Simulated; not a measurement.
# NiHO₂: which moments are parallel?

NiHO₂ in the monoclinic space group Cm. Collinear spins, PBEsol+U. Red arrows stand for moments up, blue ones for moments down; the arrows' direction in space is only a way to draw them. Other atoms are drawn small. Thin lines mark a cell that repeats in the calculation.

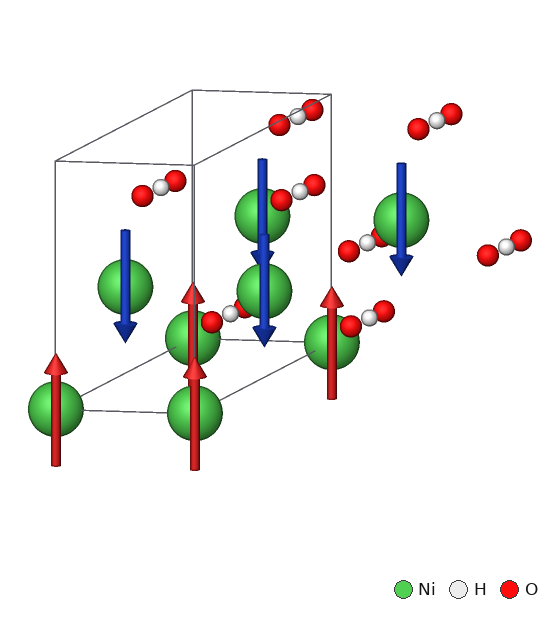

The Ni atoms carry 1.28 μB each, as the program attributes them to the atoms. Counted once each, as many moments point up as down, so the order is antiferromagnetic; the picture shows some atoms more than once. Seen from any one Ni atom, both Ni at 2.85 Å are antiparallel; of the 4 Ni at 3.03 Å, 2 are parallel and 2 antiparallel; both Ni at 4.55 Å are parallel. One run doesn't tell whether another order has a lower energy.

Measured cost: 2.3 min on 2 threads of Arm Neoverse V1, shared host (SCF, PBEsol+U, spin-polarised, NiHO2, 8 atoms, k-mesh 12×6×6, cutoff 420 eV).
